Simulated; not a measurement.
**C₃H₆BrN: one molecule under many settings**

Aim: run C₃H₆BrN under a spread of inputs, and see what each costs and gives.

Method: the settings change from run to run; program: unnamed code, Gaussian basis.

## 1. The geometry

An earlier PBE0-D4 in a triple-zeta def2 set relaxation fixed the geometry.

SMILES `N/C=C/CBr`, 11 atoms, charge 0, spin multiplicity 1.

Atoms are counted from 1 here; the program's logs count them from 0.

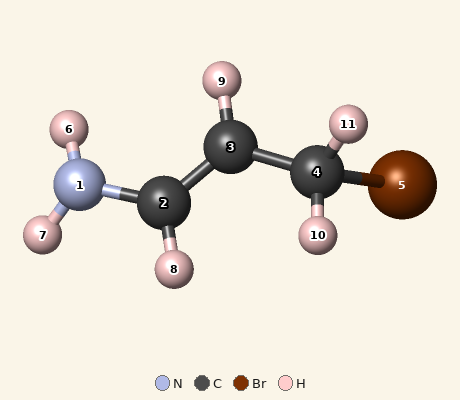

The geometry (nitrogen light blue, carbon dark grey, bromine brown, hydrogen pink); atoms are numbered from 1 in the order of the file.

## 2. B97M-V/def2-mTZVP

This run has atoms shaken by 0.15 Å, a grid of angular degree 11.

Contents of in.yaml:

```yaml
crystal:
  periodic: [false, false, false]
  atoms:
    - {symbol: N, position_ang: [-1.187912, 1.423641, 1.663724]}
    - {symbol: C, position_ang: [-0.487166, 0.496111, 0.402533]}
    - {symbol: C, position_ang: [0.682940, -0.129163, 0.139973]}
    - {symbol: C, position_ang: [1.038375, -1.306835, -0.841470]}
    - {symbol: Br, position_ang: [1.259081, -0.467359, -2.734382]}
    - {symbol: H, position_ang: [-0.262750, 2.049575, 1.823908]}
    - {symbol: H, position_ang: [-1.633616, 1.503808, 1.437030]}
    - {symbol: H, position_ang: [-1.444488, -0.336448, 0.260286]}
    - {symbol: H, position_ang: [1.681605, 0.282093, 0.227035]}
    - {symbol: H, position_ang: [-0.298911, -1.627362, -1.090235]}
    - {symbol: H, position_ang: [1.560312, -1.784431, -0.862019]}
basis:
  gaussian: {orbitals: def2-mTZVP, final_grid: {core_spheres: 5, valence_spheres: 4, degree: 11}}
hamiltonian: {xc: {name: B97M-V}}
```

The run is started by

```
$ dft run in.yaml --threads 4 --pin off --events-out ev --progress --plain --max-ram 10444MiB
```

What it wrote:

```text
Functional definition: B97M-V
  name "B97M-V"
  cite "Mardirossian & Head-Gordon, J. Chem. Phys. 142, 074111 (2015) doi:10.1063/1.4907719"
  cite "Becke, J. Chem. Phys. 107, 8554 (1997) doi:10.1063/1.475007"
  cite "Vydrov & Van Voorhis, J. Chem. Phys. 133, 244103 (2010) doi:10.1063/1.3521275"
  # Of w^i u^j: cxij and so on, Table III.
  parameter cx00 = 1.000
  parameter cx01 = 1.308
  parameter cx02 = 1.901
  parameter cx10 = 0.416
  parameter cx11 = 3.070
  parameter css00 = 1.000
  parameter css02 = -1.855
  parameter css10 = -5.668
  parameter css32 = -20.497
  parameter css42 = -20.364
  parameter cos00 = 1.000
  parameter cos01 = 1.573
  parameter cos03 = -6.298
  parameter cos10 = 2.535
  parameter cos32 = -6.427
  parameter b = 6.0
  parameter c = 0.01
  gx(w, u) = cx00 + cx01*u + cx02*u^2 + (cx10 + cx11*u)*w
  gss(w, u) = css00 + css02*u^2 + css10*w + (css32*w^3 + css42*w^4)*u^2
  gos(w, u) = cos00 + cos01*u + cos03*u^3 + cos10*w + cos32*w^3*u^2
  exchange = spin_sum(e_x_unif_s*gx(b97_w, b97_u_x))
  correlation = spin_sum(e_c_pw_mod_same_spin*gss(b97_w, b97_u_same))
      + integral(e_c_pw_mod_opposite_spin*gos(b97_w_opposite, b97_u_opposite)) + vv10(b, c)
1320 factors; their error is unknown
mean field evaluation 1: about -74679.1117 eV, gradient 9.9e1 eV
mean field evaluation 2: about -74616.6279 eV, gradient 1.5e2 eV
mean field evaluation 4: about -74698.1662 eV, gradient 2.8e1 eV
mean field evaluation 8: about -74700.3610 eV, gradient 4.3e-1 eV
mean field evaluation 16: about -74700.3198 eV, gradient 1.3e-2 eV
mean field -74700.31976818 eV, -2745.1861177852 hartree, gradient 3.1e-5 eV, S^2 0.000000; 0 other end points of the search recorded, 0 dependent functions left out
reference -74700.31980673 eV, -2745.1861192018 hartree; 33, 33 occupied and 97, 97 virtual orbitals, 1320 factors
Total energy: -74700.31980673 eV, -2745.1861192018 hartree
```

Wall time 1.6 s (4 threads of Intel Xeon Platinum 8488C, shared host).

## 3. r2SCAN50/cc-pVDZ

Set apart from the defaults: D4 dispersion.

Contents of in.yaml:

```yaml
crystal:
  periodic: [false, false, false]
  atoms:
    - {symbol: N, position_ang: [-0.862961, 1.200598, 1.500993]}
    - {symbol: C, position_ang: [-0.643830, 0.282269, 0.508030]}
    - {symbol: C, position_ang: [0.543324, -0.091766, 0.015621]}
    - {symbol: C, position_ang: [0.665990, -1.144155, -0.994124]}
    - {symbol: Br, position_ang: [1.112453, -0.423604, -2.803547]}
    - {symbol: H, position_ang: [-0.107531, 1.829428, 1.718447]}
    - {symbol: H, position_ang: [-1.771187, 1.628606, 1.533901]}
    - {symbol: H, position_ang: [-1.546727, -0.204649, 0.147978]}
    - {symbol: H, position_ang: [1.453589, 0.398879, 0.348801]}
    - {symbol: H, position_ang: [-0.260001, -1.694094, -1.145690]}
    - {symbol: H, position_ang: [1.482280, -1.838411, -0.809912]}
basis:
  gaussian: {orbitals: cc-pVDZ}
hamiltonian: {xc: {name: r2SCAN50}, dispersion: d4}
output: {forces: true}
```

Same command.

What it wrote, cut to the lines that bear on the results:

```text
Functional definition: r2SCAN50
  name "r2SCAN50"
  cite "Bursch, Neugebauer, Ehlert & Grimme, J. Chem. Phys. 156, 134105 (2022) doi:10.1063/5.0086040"
  cite "Furness, Kaplan, Ning, Perdew & Sun, J. Phys. Chem. Lett. 11, 8208 (2020) doi:10.1021/acs.jpclett.0c02405"
  cite "Furness, Kaplan, Ning, Perdew & Sun, J. Phys. Chem. Lett. 11, 9248 (2020) doi:10.1021/acs.jpclett.0c03077"
  parent r2scan
[...]
1103 factors; integrals over basis functions are off by at most 1.3e-3 eV
[...]
mean field -74740.15693061 eV, -2746.6501065021 hartree, gradient 7.4e-5 eV, S^2 0.000000; 0 other end points of the search recorded, 0 dependent functions left out
[...]
reference -74740.15693615 eV, -2746.6501067056 hartree; 33, 33 occupied and 80, 80 virtual orbitals, 1103 factors
Total energy: -74740.22853905 eV, -2746.6527380637 hartree
[...]
Atom 1 at    -0.643830     0.282269     0.508030 Å, force     0.131051     0.165314     0.114727 eV/Å
Atom 2 at     0.543324    -0.091766     0.015621 Å, force    -0.136532     0.081537     0.056502 eV/Å
Atom 3 at     0.665990    -1.144155    -0.994124 Å, force     0.024040     0.077768    -0.164532 eV/Å
Atom 4 at     1.112453    -0.423604    -2.803547 Å, force    -0.051648    -0.080444     0.211024 eV/Å
Atom 5 at    -0.107531     1.829428     1.718447 Å, force    -0.132235    -0.098154    -0.088786 eV/Å
Atom 6 at    -1.771187     1.628606     1.533901 Å, force     0.166983    -0.048741    -0.063982 eV/Å
Atom 7 at    -1.546727    -0.204649     0.147978 Å, force     0.012298     0.004093     0.003082 eV/Å
Atom 8 at     1.453589     0.398879     0.348801 Å, force    -0.029816    -0.001992    -0.003272 eV/Å
Atom 9 at    -0.260001    -1.694094    -1.145690 Å, force     0.008903     0.000851    -0.009951 eV/Å
Atom 10 at     1.482280    -1.838411    -0.809912 Å, force    -0.014554     0.009771    -0.002435 eV/Å
Dipole moment:    -0.384230     0.235425     0.648632 e Å
```

Wall time 2.2 s (4 threads of Intel Xeon Platinum 8488C, shared host).

Largest force 0.240 eV/Å, dipole 3.79 D.

## 4. B2PLYP/cc-pVTZ-DK

Options: charge +1, multiplicity 2, atoms shaken by 0.15 Å, relativity set to none.

Contents of in.yaml:

```yaml
crystal:
  periodic: [false, false, false]
  atoms:
    - {symbol: N, position_ang: [-0.935978, 1.010810, 1.156613]}
    - {symbol: C, position_ang: [-0.516027, 0.317364, 0.467055]}
    - {symbol: C, position_ang: [0.601151, -0.246209, 0.225890]}
    - {symbol: C, position_ang: [0.668933, -1.306358, -1.040879]}
    - {symbol: Br, position_ang: [1.256896, -0.441916, -2.916539]}
    - {symbol: H, position_ang: [-0.047834, 1.936579, 2.110962]}
    - {symbol: H, position_ang: [-1.858880, 1.814058, 1.650006]}
    - {symbol: H, position_ang: [-1.522329, -0.102690, 0.360735]}
    - {symbol: H, position_ang: [1.403377, 0.387706, 0.237646]}
    - {symbol: H, position_ang: [-0.394680, -1.479630, -1.053940]}
    - {symbol: H, position_ang: [1.477588, -1.835220, -0.974235]}
basis:
  gaussian: {orbitals: cc-pVTZ-DK}
total_charge: 1
magnetization: {spin_polarized: true, initial_magnetization: 1}
hamiltonian: {xc: {name: B2PLYP}, pseudopotentials: {relativity: none}}
output: {forces: true}
```

Same command.

What it wrote, cut to the lines that bear on the results:

```text
Functional definition: B2PLYP
  name "B2PLYP"
  cite "Grimme, J. Chem. Phys. 124, 034108 (2006) doi:10.1063/1.2148954"
  cite "Becke, Phys. Rev. A 38, 3098 (1988) doi:10.1103/PhysRevA.38.3098"
  cite "Lee, Yang & Parr, Phys. Rev. B 37, 785 (1988) doi:10.1103/PhysRevB.37.785"
[...]
1435 factors; integrals over basis functions are off by at most 1.1e-3 eV
[...]
mean field -74119.65908367 eV, -2723.8472312154 hartree, gradient 6.8e-6 eV, S^2 0.880673; 4 other end points of the search recorded, 0 dependent functions left out
13 core orbitals not correlated: weight in the atoms' cores, before any rotation towards them, 1.000 or more for the frozen orbitals, at most 0.000 for the correlated occupied ones
reference -74119.65926415 eV, -2723.8472378481 hartree; 20, 19 occupied and 214, 215 virtual orbitals, 1435 factors
second order -30.22765551 eV of doubles, -0.00000000 eV of singles
[...]
WARN: the results are in doubt because the basis set is contracted for relativity, which is off
[...]
Atom 1 at    -0.516027     0.317364     0.467055 Å, force     0.086885   -15.322093   -13.584355 eV/Å
Atom 2 at     0.601151    -0.246209     0.225890 Å, force     6.602695    -4.994923    -6.481482 eV/Å
Atom 3 at     0.668933    -1.306358    -1.040879 Å, force    -4.237805     6.899879     1.012250 eV/Å
Atom 4 at     1.256896    -0.441916    -2.916539 Å, force    -0.906545    -0.558973     2.616487 eV/Å
Atom 5 at    -0.047834     1.936579     2.110962 Å, force    -1.649752    -3.091394    -3.222783 eV/Å
Atom 6 at    -1.858880     1.814058     1.650006 Å, force     2.536491    -4.375846    -3.027747 eV/Å
Atom 7 at    -1.522329    -0.102690     0.360735 Å, force    -0.477163    -2.331490    -2.986669 eV/Å
Atom 8 at     1.403377     0.387706     0.237646 Å, force     2.454855     1.249574     0.870276 eV/Å
Atom 9 at    -0.394680    -1.479630    -1.053940 Å, force     0.349539    -1.720030    -1.054291 eV/Å
Atom 10 at     1.477588    -1.835220    -0.974235 Å, force     3.707125    -3.944463     0.449838 eV/Å
Dipole moment:    -1.266494     0.852509     2.281608 e Å
In doubt: the basis set is contracted for relativity, which is off
```

Wall time 39 s (4 threads of Intel Xeon Platinum 8488C, shared host); peak memory 1.3 GiB.

Largest force 38.884 eV/Å, ⟨S²⟩ 0.881. The spin excess of 0.13 shows a contaminated determinant. The log holds a warning on this run.

## 5. RPBE/cc-pVTZ

This run has atoms shaken by 0.03 Å, high accuracy.

Contents of in.yaml:

```yaml
crystal:
  periodic: [false, false, false]
  atoms:
    - {symbol: N, position_ang: [-0.898319, 1.185093, 1.489065]}
    - {symbol: C, position_ang: [-0.603505, 0.251365, 0.493792]}
    - {symbol: C, position_ang: [0.576395, -0.081764, -0.003231]}
    - {symbol: C, position_ang: [0.705751, -1.069504, -0.919180]}
    - {symbol: Br, position_ang: [1.111809, -0.410520, -2.757695]}
    - {symbol: H, position_ang: [-0.158519, 1.851630, 1.755410]}
    - {symbol: H, position_ang: [-1.791937, 1.642686, 1.572960]}
    - {symbol: H, position_ang: [-1.489337, -0.171327, 0.152622]}
    - {symbol: H, position_ang: [1.482498, 0.372696, 0.295109]}
    - {symbol: H, position_ang: [-0.248779, -1.673980, -1.100547]}
    - {symbol: H, position_ang: [1.470204, -1.865428, -0.798753]}
basis:
  gaussian: {orbitals: cc-pVTZ}
hamiltonian: {xc: {name: RPBE}}
accuracy: high
output: {forces: true}
```

Launched as before.

What it wrote, cut to the lines that bear on the results:

```text
Functional definition: RPBE
  name "RPBE"
  cite "Hammer, Hansen & Nørskov, Phys. Rev. B 59, 7413 (1999) doi:10.1103/PhysRevB.59.7413"
  cite "Perdew, Burke & Ernzerhof, Phys. Rev. Lett. 77, 3865 (1996) doi:10.1103/PhysRevLett.77.3865"
[...]
4348 factors; integrals over basis functions are off by at most 1.9e-8 eV
[...]
mean field -74743.26164972 eV, -2746.7642028249 hartree, gradient 7.5e-8 eV, S^2 0.000000; 0 other end points of the search recorded, 0 dependent functions left out
[...]
reference -74743.26165354 eV, -2746.7642029654 hartree; 33, 33 occupied and 214, 214 virtual orbitals, 4348 factors
Total energy: -74743.26165354 eV, -2746.7642029654 hartree
Atom 0 at    -0.898319     1.185093     1.489065 Å, force     1.467054     0.555471     0.487286 eV/Å
Atom 1 at    -0.603505     0.251365     0.493792 Å, force    -0.865024     2.354074     1.789398 eV/Å
Atom 2 at     0.576395    -0.081764    -0.003231 Å, force     0.431162     1.969315     2.296452 eV/Å
Atom 3 at     0.705751    -1.069504    -0.919180 Å, force    -1.032076    -5.447267    -3.204988 eV/Å
Atom 4 at     1.111809    -0.410520    -2.757695 Å, force     0.337771     0.368458    -1.036272 eV/Å
Atom 5 at    -0.158519     1.851630     1.755410 Å, force    -0.231181    -0.539894    -0.191008 eV/Å
Atom 6 at    -1.791937     1.642686     1.572960 Å, force    -0.461721    -0.327515    -0.395054 eV/Å
Atom 7 at    -1.489337    -0.171327     0.152622 Å, force    -1.578674    -1.221140    -0.884247 eV/Å
Atom 8 at     1.482498     0.372696     0.295109 Å, force     0.995253     0.921790     0.672515 eV/Å
Atom 9 at    -0.248779    -1.673980    -1.100547 Å, force     0.859339     0.771376     0.257902 eV/Å
Atom 10 at     1.470204    -1.865428    -0.798753 Å, force     0.078097     0.595331     0.208018 eV/Å
Dipole moment:    -0.380524     0.271874     0.717464 e Å
```

Run time: 12 s. Hardware: 4 threads of Intel Xeon Platinum 8488C, shared host; peak memory 1.6 GiB.

Largest force 6.404 eV/Å, dipole 4.11 D.

(Continued in part 2 of 2.)
